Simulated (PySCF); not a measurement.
# Ways to converge the SCF of HgSe, part 3 of 3

PySCF 2.14.0; each run moves one setting of the base script, with the edits that it forces. Earlier steps stand in the parts before.

## (7) Convergence threshold 1e-05 hartree

Run 5 changes convergence threshold: default → 1e-05 hartree.

Contents of input.py:

```python
from pyscf import gto, dft

mol = gto.M(
    atom='Hg 0 0 0; Se 0 0 2.084',
    basis='def2-svpd',
    ecp={'Hg': 'def2-svpd'},
    charge=0,
    spin=0,
    symmetry=True,
    verbose=4,
)
mf = dft.RKS(mol, xc='hcth407')
mf.conv_tol = 1e-05
mf.kernel()
mf.mulliken_pop()
mf.dip_moment()
print('orbital energies (hartree):', mf.mo_energy[..., max(0, mol.nelec[1]-3):mol.nelec[0]+3].round(4))
```

Launch:

```sh
$ OMP_NUM_THREADS=1 python input.py
```

Log:

```text
PySCF version 2.14.0

[INPUT] verbose = 4
[INPUT] num. atoms = 2
[INPUT] num. electrons = 54
[INPUT] charge = 0
[INPUT] spin (= nelec alpha-beta = 2S) = 0
[INPUT] symmetry True subgroup None
[INPUT] Mole.unit = angstrom
[INPUT] Symbol           X                Y                Z      unit          X                Y                Z       unit  Magmom
[INPUT]  1 Hg     0.000000000000   0.000000000000   0.000000000000 AA    0.000000000000   0.000000000000   0.000000000000 Bohr   0.0
[INPUT]  2 Se     0.000000000000   0.000000000000   2.084000000000 AA    0.000000000000   0.000000000000   3.938189243594 Bohr   0.0

nuclear repulsion = 172.668187824184
point group symmetry = Coov
symmetry origin: [0.         0.         1.17454767]
symmetry axis x: [1. 0. 0.]
symmetry axis y: [0. 1. 0.]
symmetry axis z: [0. 0. 1.]
num. orbitals of irrep A1 = 28
num. orbitals of irrep E1x = 16
num. orbitals of irrep E1y = 16
num. orbitals of irrep E2x = 7
num. orbitals of irrep E2y = 7
num. orbitals of irrep E3x = 1
num. orbitals of irrep E3y = 1
number of shells = 28
number of NR pGTOs = 143
number of NR cGTOs = 76
basis = def2-svpd
ecp = {'Hg': 'def2-svpd'}

******** <class 'pyscf.dft.rks_symm.SymAdaptedRKS'> ********
method = SymAdaptedRKS
initial guess = minao
damping factor = 0
level_shift factor = 0
DIIS = <class 'pyscf.scf.diis.CDIIS'>
diis_start_cycle = 1
diis_space = 8
diis_damp = 0
SCF conv_tol = 1e-05
SCF conv_tol_grad = None
SCF max_cycles = 50
direct_scf = True
direct_scf_tol = 1e-13
XC library pyscf.dft.libxc version 7.0.0
    S. Lehtola, C. Steigemann, M. J.T. Oliveira, and M. A.L. Marques.,  SoftwareX 7, 1–5 (2018)
XC functionals = hcth407
    A. D. Boese and N. C. Handy.,  J. Chem. Phys. 114, 5497 (2001)
radial grids:
    Treutler-Ahlrichs [JCP 102, 346 (1995); DOI:10.1063/1.469408] (M4) radial grids

becke partition: Becke, JCP 88, 2547 (1988); DOI:10.1063/1.454033
pruning grids: <function nwchem_prune>
grids dens level: 3
symmetrized grids: True
atomic radii adjust function: <function treutler_atomic_radii_adjust>
small_rho_cutoff = 0
Freeze 0 electrons in irreps []
    54 free electrons in irreps A1 E1x E1y E2x E2y E3x E3y
Set gradient conv threshold to 0.00316228
Initial guess from minao.
tot grids = 44168
init E= -2544.31757770982
HOMO (E1y) = -0.669731347372777  LUMO (A1) = -0.649088862723758  gap/eV = 0.56171
cycle= 1 E= -2555.05065004959  delta_E= -10.7  |g|= 2.25  |ddm|= 16.5
HOMO (A1) = 0.0535907334936059  LUMO (E2y) = 0.0640944441459879  gap/eV = 0.28582
cycle= 2 E= -2526.02434067644  delta_E=   29  |g|= 6.82  |ddm|= 21.6
HOMO (E1y) = -0.304949550319586  LUMO (A1) = -0.298600712901987  gap/eV = 0.17276
cycle= 3 E= -2556.3365613424  delta_E= -30.3  |g|= 0.68  |ddm|= 20.6
HOMO (E1y) = -0.255071731080397  LUMO (A1) = -0.154367458106805  gap/eV = 2.74030
cycle= 4 E= -2556.30817245498  delta_E= 0.0284  |g|= 0.829  |ddm|= 2.28
HOMO (E1y) = -0.179003249718185  LUMO (A1) = -0.148827224710331  gap/eV = 0.82113
cycle= 5 E= -2556.47379944947  delta_E= -0.166  |g|= 0.17  |ddm|=  1.2
HOMO (E1y) = -0.209008380077744  LUMO (A1) = -0.171845265829219  gap/eV = 1.01126
cycle= 6 E= -2556.48097789191  delta_E= -0.00718  |g|= 0.0615  |ddm|= 0.364
HOMO (E1y) = -0.205321256798809  LUMO (A1) = -0.171345673506238  gap/eV = 0.92452
cycle= 7 E= -2556.48197228069  delta_E= -0.000994  |g|= 0.00803  |ddm|= 0.097
HOMO (E1y) = -0.204749902629073  LUMO (A1) = -0.170771443086153  gap/eV = 0.92460
cycle= 8 E= -2556.48199616082  delta_E= -2.39e-05  |g|= 0.00235  |ddm|= 0.0165
HOMO (E1y) = -0.204704458201749  LUMO (A1) = -0.17078674592382  gap/eV = 0.92295
cycle= 9 E= -2556.48199753107  delta_E= -1.37e-06  |g|= 0.00115  |ddm|= 0.00517
HOMO (E1y) = -0.204990606947964  LUMO (A1) = -0.170756011361902  gap/eV = 0.93157
Extra cycle  E= -2556.48199259115  delta_E= 4.94e-06  |g|= 0.00396  |ddm|= 0.00845
converged SCF energy = -2556.48199259115
 ** Mulliken pop  **
pop of  0 Hg 5s           0.13156
pop of  0 Hg 6s          -0.58456
pop of  0 Hg 7s           1.92877
pop of  0 Hg 8s           0.56249
pop of  0 Hg 9s           1.07720
pop of  0 Hg 10s          0.25369
pop of  0 Hg 5px          1.89041
pop of  0 Hg 5py          1.89041
pop of  0 Hg 5pz          1.88189
pop of  0 Hg 6px          0.12046
pop of  0 Hg 6py          0.12046
pop of  0 Hg 6pz          0.13133
pop of  0 Hg 7px          0.09389
pop of  0 Hg 7py          0.09389
pop of  0 Hg 7pz          0.00351
pop of  0 Hg 8px          0.09903
pop of  0 Hg 8py          0.09903
pop of  0 Hg 8pz          0.04024
pop of  0 Hg 5dxy         1.79106
pop of  0 Hg 5dyz         1.78442
pop of  0 Hg 5dz^2        1.69059
pop of  0 Hg 5dxz         1.78442
pop of  0 Hg 5dx2-y2      1.79106
pop of  0 Hg 6dxy         0.20737
pop of  0 Hg 6dyz         0.20696
pop of  0 Hg 6dz^2        0.18018
pop of  0 Hg 6dxz         0.20696
pop of  0 Hg 6dx2-y2      0.20737
pop of  0 Hg 5f-3         0.00000
pop of  0 Hg 5f-2         0.00001
pop of  0 Hg 5f-1         0.00283
pop of  0 Hg 5f+0         0.00247
pop of  0 Hg 5f+1         0.00283
pop of  0 Hg 5f+2         0.00001
pop of  0 Hg 5f+3         0.00000
pop of  1 Se 1s           1.99993
pop of  1 Se 2s           1.99961
pop of  1 Se 3s           1.99279
pop of  1 Se 4s           1.50775
pop of  1 Se 5s           0.40055
pop of  1 Se 6s           0.05443
pop of  1 Se 2px          1.99902
pop of  1 Se 2py          1.99902
pop of  1 Se 2pz          1.99863
pop of  1 Se 3px          1.99340
pop of  1 Se 3py          1.99340
pop of  1 Se 3pz          1.98953
pop of  1 Se 4px          0.79133
pop of  1 Se 4py          0.79133
pop of  1 Se 4pz          0.42922
pop of  1 Se 5px          0.92244
pop of  1 Se 5py          0.92244
pop of  1 Se 5pz          0.29205
pop of  1 Se 6px          0.08147
pop of  1 Se 6py          0.08147
pop of  1 Se 6pz          0.01866
pop of  1 Se 3dxy         1.64381
pop of  1 Se 3dyz         1.64127
pop of  1 Se 3dz^2        1.64107
pop of  1 Se 3dxz         1.64127
pop of  1 Se 3dx2-y2      1.64381
pop of  1 Se 4dxy         0.34168
pop of  1 Se 4dyz         0.34443
pop of  1 Se 4dz^2        0.34635
pop of  1 Se 4dxz         0.34443
pop of  1 Se 4dx2-y2      0.34168
pop of  1 Se 5dxy         0.01551
pop of  1 Se 5dyz         0.03200
pop of  1 Se 5dz^2        0.03450
pop of  1 Se 5dxz         0.03200
pop of  1 Se 5dx2-y2      0.01551
pop of  1 Se 6dxy         0.00056
pop of  1 Se 6dyz        -0.00339
pop of  1 Se 6dz^2       -0.00444
pop of  1 Se 6dxz        -0.00339
pop of  1 Se 6dx2-y2      0.00056
 ** Mulliken atomic charges  **
charge of    0Hg =      0.30777
charge of    1Se =     -0.30777
Dipole moment(X, Y, Z, Debye):  0.00000,  0.00000, -3.91097
orbital energies (hartree): [-0.3254 -0.205  -0.205  -0.1708 -0.0345 -0.0345]
```

Wall time 3.1 s (1 thread of Arm Neoverse V2, shared host).

Result: E(SCF) = -2556.481993 Eh (+0.0001 eV from the base), 9 cycles, μ = 3.91 D.

## (8) Second-order solver on

Run 6 changes second-order solver: off → on.

Contents of input.py:

```python
from pyscf import gto, dft

mol = gto.M(
    atom='Hg 0 0 0; Se 0 0 2.084',
    basis='def2-svpd',
    ecp={'Hg': 'def2-svpd'},
    charge=0,
    spin=0,
    symmetry=True,
    verbose=4,
)
mf = dft.RKS(mol, xc='hcth407')
mf = mf.newton()
mf.kernel()
mf.mulliken_pop()
mf.dip_moment()
print('orbital energies (hartree):', mf.mo_energy[..., max(0, mol.nelec[1]-3):mol.nelec[0]+3].round(4))
```

Launch:

```sh
$ OMP_NUM_THREADS=1 python input.py
```

Log:

```text
PySCF version 2.14.0

[INPUT] verbose = 4
[INPUT] num. atoms = 2
[INPUT] num. electrons = 54
[INPUT] charge = 0
[INPUT] spin (= nelec alpha-beta = 2S) = 0
[INPUT] symmetry True subgroup None
[INPUT] Mole.unit = angstrom
[INPUT] Symbol           X                Y                Z      unit          X                Y                Z       unit  Magmom
[INPUT]  1 Hg     0.000000000000   0.000000000000   0.000000000000 AA    0.000000000000   0.000000000000   0.000000000000 Bohr   0.0
[INPUT]  2 Se     0.000000000000   0.000000000000   2.084000000000 AA    0.000000000000   0.000000000000   3.938189243594 Bohr   0.0

nuclear repulsion = 172.668187824184
point group symmetry = Coov
symmetry origin: [0.         0.         1.17454767]
symmetry axis x: [1. 0. 0.]
symmetry axis y: [0. 1. 0.]
symmetry axis z: [0. 0. 1.]
num. orbitals of irrep A1 = 28
num. orbitals of irrep E1x = 16
num. orbitals of irrep E1y = 16
num. orbitals of irrep E2x = 7
num. orbitals of irrep E2y = 7
num. orbitals of irrep E3x = 1
num. orbitals of irrep E3y = 1
number of shells = 28
number of NR pGTOs = 143
number of NR cGTOs = 76
basis = def2-svpd
ecp = {'Hg': 'def2-svpd'}
Freeze 0 electrons in irreps []
    54 free electrons in irreps A1 E1x E1y E2x E2y E3x E3y

******** <class 'pyscf.soscf.newton_ah.SecondOrderSymAdaptedRKS'> ********
method = SecondOrderSymAdaptedRKS
initial guess = minao
damping factor = 0
level_shift factor = 0
DIIS = <class 'pyscf.scf.diis.CDIIS'>
diis_start_cycle = 1
diis_space = 8
diis_damp = 0
SCF conv_tol = 1e-09
SCF conv_tol_grad = None
SCF max_cycles = 50
direct_scf = True
direct_scf_tol = 1e-13
XC library pyscf.dft.libxc version 7.0.0
    S. Lehtola, C. Steigemann, M. J.T. Oliveira, and M. A.L. Marques.,  SoftwareX 7, 1–5 (2018)
XC functionals = hcth407
    A. D. Boese and N. C. Handy.,  J. Chem. Phys. 114, 5497 (2001)
radial grids:
    Treutler-Ahlrichs [JCP 102, 346 (1995); DOI:10.1063/1.469408] (M4) radial grids

becke partition: Becke, JCP 88, 2547 (1988); DOI:10.1063/1.454033
pruning grids: <function nwchem_prune>
grids dens level: 3
symmetrized grids: True
atomic radii adjust function: <function treutler_atomic_radii_adjust>
small_rho_cutoff = 0
******** <class 'pyscf.dft.rks_symm.SymAdaptedRKS'> Newton solver flags ********
SCF tol = 1e-09
conv_tol_grad = None
max. SCF cycles = 50
direct_scf = True
direct_scf_tol = 1e-13
max_cycle_inner = 12
max_stepsize = 0.05
ah_start_tol = 1e+09
ah_level_shift = 0
ah_conv_tol = 1e-12
ah_lindep = 1e-14
ah_start_cycle = 1
ah_max_cycle = 40
ah_grad_trust_region = 2.5
kf_interval = 4
kf_trust_region = 5
canonicalization = True
Set conv_tol_grad to 3.16228e-05
Initial guess from minao.
tot grids = 44168
HOMO (E1y) = -0.669731347372777  LUMO (A1) = -0.649088862723758  gap/eV = 0.56171
Initial guess E= -2555.05065004959  |g|= 2.25401
macro= 0  E= -2556.0654183961  delta_E= -1.01477  |g|= 1.21916  2 KF 14 JK
macro= 1  E= -2556.46893255278  delta_E= -0.403514  |g|= 0.288138  3 KF 17 JK
macro= 2  E= -2556.48199772919  delta_E= -0.0130652  |g|= 0.0042717  4 KF 13 JK
macro= 3  E= -2556.48199808757  delta_E= -3.5838e-07  |g|= 0.000124445  2 KF 9 JK
macro= 4  E= -2556.48199808758  delta_E= -1.54614e-11  |g|= 2.37826e-05  1 KF 3 JK
Canonicalize SCF orbitals
macro X = 5  E=-2556.48199808758  |g|= 2.37826e-05  total 13 KF 62 JK
converged SCF energy = -2556.48199808758

WARN: Orbital degeneracy broken

 ** Mulliken pop  **
pop of  0 Hg 5s           0.13158
pop of  0 Hg 6s          -0.58464
pop of  0 Hg 7s           1.92895
pop of  0 Hg 8s           0.56244
pop of  0 Hg 9s           1.07871
pop of  0 Hg 10s          0.25424
pop of  0 Hg 5px          1.89044
pop of  0 Hg 5py          1.89044
pop of  0 Hg 5pz          1.88190
pop of  0 Hg 6px          0.12047
pop of  0 Hg 6py          0.12047
pop of  0 Hg 6pz          0.13131
pop of  0 Hg 7px          0.09443
pop of  0 Hg 7py          0.09443
pop of  0 Hg 7pz          0.00360
pop of  0 Hg 8px          0.09942
pop of  0 Hg 8py          0.09942
pop of  0 Hg 8pz          0.04024
pop of  0 Hg 5dxy         1.79114
pop of  0 Hg 5dyz         1.78449
pop of  0 Hg 5dz^2        1.69079
pop of  0 Hg 5dxz         1.78449
pop of  0 Hg 5dx2-y2      1.79114
pop of  0 Hg 6dxy         0.20729
pop of  0 Hg 6dyz         0.20691
pop of  0 Hg 6dz^2        0.18014
pop of  0 Hg 6dxz         0.20691
pop of  0 Hg 6dx2-y2      0.20729
pop of  0 Hg 5f-3         0.00000
pop of  0 Hg 5f-2         0.00001
pop of  0 Hg 5f-1         0.00283
pop of  0 Hg 5f+0         0.00247
pop of  0 Hg 5f+1         0.00283
pop of  0 Hg 5f+2         0.00001
pop of  0 Hg 5f+3         0.00000
pop of  1 Se 1s           1.99993
pop of  1 Se 2s           1.99961
pop of  1 Se 3s           1.99279
pop of  1 Se 4s           1.50746
pop of  1 Se 5s           0.40083
pop of  1 Se 6s           0.05450
pop of  1 Se 2px          1.99902
pop of  1 Se 2py          1.99902
pop of  1 Se 2pz          1.99863
pop of  1 Se 3px          1.99340
pop of  1 Se 3py          1.99340
pop of  1 Se 3pz          1.98952
pop of  1 Se 4px          0.79057
pop of  1 Se 4py          0.79057
pop of  1 Se 4pz          0.42799
pop of  1 Se 5px          0.92204
pop of  1 Se 5py          0.92204
pop of  1 Se 5pz          0.29094
pop of  1 Se 6px          0.08166
pop of  1 Se 6py          0.08166
pop of  1 Se 6pz          0.01858
pop of  1 Se 3dxy         1.64380
pop of  1 Se 3dyz         1.64126
pop of  1 Se 3dz^2        1.64106
pop of  1 Se 3dxz         1.64126
pop of  1 Se 3dx2-y2      1.64380
pop of  1 Se 4dxy         0.34169
pop of  1 Se 4dyz         0.34444
pop of  1 Se 4dz^2        0.34636
pop of  1 Se 4dxz         0.34444
pop of  1 Se 4dx2-y2      0.34169
pop of  1 Se 5dxy         0.01551
pop of  1 Se 5dyz         0.03201
pop of  1 Se 5dz^2        0.03451
pop of  1 Se 5dxz         0.03201
pop of  1 Se 5dx2-y2      0.01551
pop of  1 Se 6dxy         0.00056
pop of  1 Se 6dyz        -0.00339
pop of  1 Se 6dz^2       -0.00444
pop of  1 Se 6dxz        -0.00339
pop of  1 Se 6dx2-y2      0.00056
 ** Mulliken atomic charges  **
charge of    0Hg =      0.30340
charge of    1Se =     -0.30340
Dipole moment(X, Y, Z, Debye):  0.00000,  0.00000, -3.85235
orbital energies (hartree): [-0.3254 -0.2048 -0.2048 -0.1708 -0.0346 -0.0346]
```

It took 12 s on 1 thread of Arm Neoverse V2, shared host.

Outcome: E(SCF) = -2556.481998 Eh (no change), 5 macro-iterations, μ = 3.85 D.

## (9) Comparison

What follows sums up all 3 parts.

| run | E(SCF) (hartree) | from base (eV) | cycles | gap (eV) | SCF dipole (D) |
| --- | --- | --- | --- | --- | --- |
| base | -2556.481998 | 0 | 12 | 0.93 | 3.85 |
| DIIS space 20 | -2556.481998 | 0.0000 | 12 | 0.93 | 3.85 |
| point-group symmetry off | -2556.481998 | 0.0000 | 12 | 0.93 | 3.85 |
| smearing width 0.001 hartree | -2556.481998 | 0.0000 | 12 | n/a | 3.85 |
| DIIS space 12 | -2556.481998 | 0.0000 | 12 | 0.93 | 3.85 |
| convergence threshold 1e-05 hartree | -2556.481993 | +0.0001 | 9 | 0.93 | 3.91 |
| second-order solver on | -2556.481998 | 0.0000 | 5 macro | 0.93 | 3.85 |

Wall time on 1 thread of Arm Neoverse V2, shared host, start-up included: base 3.8 s; DIIS space 20 3.8 s; point-group symmetry off 3.9 s; smearing width 0.001 hartree 3.8 s; DIIS space 12 3.8 s; convergence threshold 1e-05 hartree 3.1 s; second-order solver on 12 s.

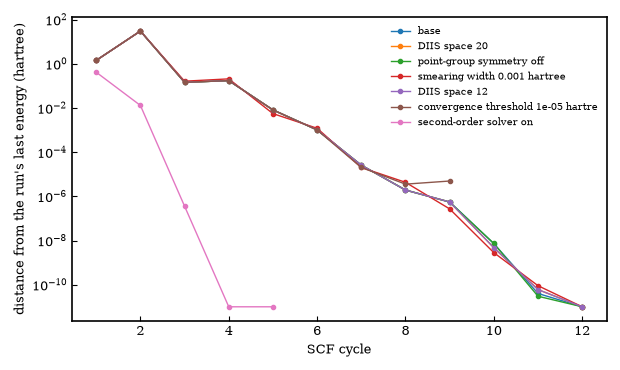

How each run approaches its own final energy.

**Reading.** No change of the SCF energy comes from DIIS space 20 or point-group symmetry off or smearing width 0.001 hartree or DIIS space 12 or second-order solver on. With DIIS space 20, point-group symmetry off, smearing width 0.001 hartree, DIIS space 12 the path hardly changes: 12 cycles against 12. The dearest run is “second-order solver on”, at 12 s against 3.8 s.
